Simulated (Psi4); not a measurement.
# HF/def2-SVP run of C3H6O (propylene oxide)

Aim: the energy change on altering one bond length of C3H6O (propylene oxide) at HF/def2-SVP, from 2 runs. 

The calculation is run with Psi4 1.11.

3 further runs of the same task are left out: 3 set aside as unsound or not needed.

**What was measured.**

NIST CCCBDB quotes, for the gas: dipole moment 2.01 D.

The results are compared with them further down.

## 1. The molecule

C3H6O has 10 atoms, charge 0, and is taken as a singlet. SMILES: `CC1CO1`. The shape is that of a PBE0-D4/def2-TZVP optimisation.

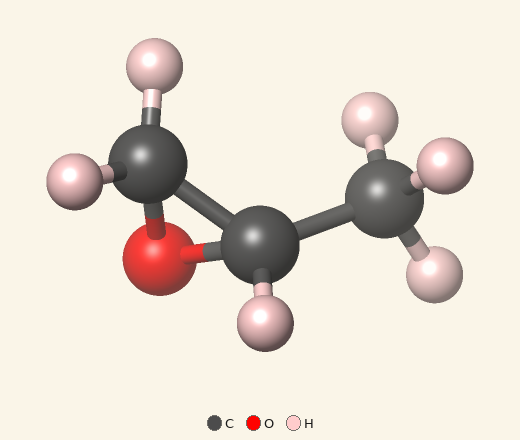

Viewed from a chosen angle; carbon dark grey, oxygen red, hydrogen pink.

## 2. The energy at HF/def2-SVP

input.inp

```
memory 1600 mb

molecule {
  C
  C 1 1.495183
  C 2 1.458886 1 122.20106
  O 3 1.418226 2 59.13745 1 103.93334
  H 1 1.091447 2 110.5205 4 43.24521
  H 1 1.093153 5 108.69779 2 -121.49635
  H 1 1.092782 5 108.30038 6 -117.09148
  H 2 1.089949 4 113.33883 3 108.58394
  H 3 1.088005 4 115.27681 2 110.06305
  H 3 1.087276 9 115.4942 4 -138.57538
  symmetry c1
}

set basis def2-SVP
set puream true
set e_convergence 1e-09
set d_convergence 1e-08
set scf_type pk

e_tot, wfn = energy("hf", return_wfn=True)
oeprop(wfn, "LOWDIN_CHARGES", "WIBERG_LOWDIN_INDICES", "QUADRUPOLE", title="HF")
```

Launch:

```console
$ psi4 -i input.inp -o input.out -n 1
```

input.out:

```text
[...]
  Running in c1 symmetry.
[...]
  Nuclear repulsion =  125.391482930400130
[...]
  Multiplicity = 1
[...]
  Nalpha       = 16
  Nbeta        = 16
[...]
    Number of basis functions: 86
[...]
   @RHF iter   1:  -191.68109514139704   -3.61681e-01   4.28081e-03 ADIIS/DIIS
[...]
   @RHF iter  11:  -191.76564323014247   -5.91172e-12   6.26633e-09 DIIS
[...]
    Orbital Energies [Eh]
    ---------------------
    Doubly Occupied:
       1A    -20.554890     2A    -11.287341     3A    -11.283584
       4A    -11.231507     5A     -1.402772     6A     -1.004632
       7A     -0.896700     8A     -0.809337     9A     -0.701064
      10A     -0.647872    11A     -0.589846    12A     -0.564956
      13A     -0.529738    14A     -0.518878    15A     -0.445508
      16A     -0.434878
[...]
  @RHF Final Energy:  -191.76564323014247
   => Energetics <=
    Nuclear Repulsion Energy =            125.3914829304001302
    One-Electron Energy =                -508.5072474653564427
    Two-Electron Energy =                 191.3501213048138538
    Total Energy =                       -191.7656432301424729
[...]
 Multipole Moments:
 ------------------------------------------------------------------------------------
     Multipole            Electronic (a.u.)      Nuclear  (a.u.)        Total (a.u.)
 ------------------------------------------------------------------------------------
 L = 1.  Multiply by 2.5417464519 to convert [e a0] to [Debye]
 Dipole X            :          1.6568290           -2.5460985           -0.8892695
 Dipole Y            :         -0.0952815            0.0130041           -0.0822774
 Dipole Z            :          2.5051714           -2.7840482           -0.2788768
 Magnitude           :                                                    0.9355972
 L = 2.  Multiply by 1.3450342976 to convert [e a0^2] to [Debye ang]
 Quadrupole XX       :        -59.1669440           38.7617286          -20.4052154
 Quadrupole XY       :          1.9531151           -1.9992910           -0.0461759
[...]
```

Wall time 2.7 s (1 thread of Intel Xeon 6975P-C (Granite Rapids), shared host); peak memory 0.28 GiB.

## 3. The distorted shape: energy and gradient at HF/def2-SVP

calc.inp

```
memory 1.6 GB

molecule mol {
  0 1
  C     -0.624233     0.478879    -1.401958
  C     -0.386233    -0.158121    -0.070358
  C     -1.381833    -0.126721     0.995542
  O     -1.165633    -1.305021     0.236442
  H     -1.693633     0.538379    -1.611958
  H     -0.205933     1.488579    -1.424658
  H     -0.150033    -0.100921    -2.197658
  H      1.492600    -0.328400     0.468200
  H     -2.331333     0.373479     0.816642
  H     -1.069033    -0.178921     2.035542
  symmetry c1
}

set basis def2-SVP
set puream true
set e_convergence 1e-09
set d_convergence 1e-08
set scf_type pk

gradient("hf")
```

Launch:

```console
$ psi4 calc.inp calc.out -n 1
```

calc.out:

```text
[...]
  Running in c1 symmetry.
[...]
  Nuclear repulsion =  122.659900113062648
[...]
  Multiplicity = 1
[...]
  Nalpha       = 16
  Nbeta        = 16
[...]
    Number of basis functions: 86
[...]
   @RHF iter   1:  -191.51944438395051   -5.56060e-01   4.44155e-03 DIIS/ADIIS
[...]
   @RHF iter  12:  -191.62093628671414   -8.18545e-12   7.72643e-09 DIIS
[...]
    Orbital Energies [Eh]
    ---------------------
    Doubly Occupied:
       1A    -20.585196     2A    -11.360275     3A    -11.304675
       4A    -11.251060     5A     -1.427764     6A     -1.015803
       7A     -0.914940     8A     -0.790813     9A     -0.693417
      10A     -0.651360    11A     -0.603311    12A     -0.579031
      13A     -0.547491    14A     -0.487243    15A     -0.461299
      16A     -0.368857
[...]
  @RHF Final Energy:  -191.62093628671414
   => Energetics <=
    Nuclear Repulsion Energy =            122.6599001130626476
    One-Electron Energy =                -502.4766077375459190
    Two-Electron Energy =                 188.1957713377691448
    Total Energy =                       -191.6209362867141408
[...]
 Multipole Moments:
 ------------------------------------------------------------------------------------
     Multipole            Electronic (a.u.)      Nuclear  (a.u.)        Total (a.u.)
 ------------------------------------------------------------------------------------
 L = 1.  Multiply by 2.5417464519 to convert [e a0] to [Debye]
 Dipole X            :         -1.6770168            1.2640935           -0.4129232
 Dipole Y            :         -2.3631981            3.2974174            0.9342193
 Dipole Z            :          1.3455748           -1.4178830           -0.0723082
 Magnitude           :                                                    1.0239628
[...]
  -Total Gradient:
     Atom            X                  Y                   Z
    ------   -----------------  -----------------  -----------------
       1       -0.021088182607    -0.001065174315     0.007593477825
       2       -0.021221504875     0.039467333383    -0.034752857308
       3       -0.015988376363     0.008726425942     0.000213423035
       4       -0.027510601896    -0.042511024150     0.005775541553
       5        0.000490396172     0.002439385163    -0.004172812806
       6        0.000660344987     0.002293034678    -0.000714951301
       7        0.001483798728    -0.001166244206    -0.001367995565
       8        0.083373219103    -0.008868730727     0.024947261930
       9       -0.001575649647     0.000355775929    -0.000422358793
      10        0.001376556399     0.000329218302     0.002901271430
[...]
```

Wall time 4.2 s (1 thread of Intel Xeon 6975P-C (Granite Rapids), shared host); peak memory 0.29 GiB.

## 4. Results

Level: HF/def2-SVP.

| quantity | value |
| --- | --- |
| first shape: total energy | -191.76564 Eh |
| first shape: dipole moment | 2.38 D |
| first shape: HOMO energy | -11.83 eV |
| first shape: LUMO energy | 5.04 eV |
| first shape: HOMO–LUMO gap | 16.87 eV |
| distorted shape: total energy | -191.62094 Eh |
| distorted shape: dipole moment | 2.60 D |
| distorted shape: HOMO energy | -10.04 eV |
| distorted shape: LUMO energy | 2.06 eV |
| distorted shape: HOMO–LUMO gap | 12.09 eV |
| distorted shape: largest force on an atom | 4.498 eV/Å |
| energy change with the C2–H8 bond stretched from 1.090 to 1.962 Å | 3.938 eV |

With the C2–H8 bond stretched from 1.090 to 1.962 Å the energy rises by 3.94 eV (91 kcal/mol). The first shape isn't relaxed at this level, so the change isn't measured from a minimum. A restricted reference can't describe the breaking bond well at this length. The measured dipole moment is 2.01 D (NIST CCCBDB); the computed value is 0.37 D (18 %) too high.
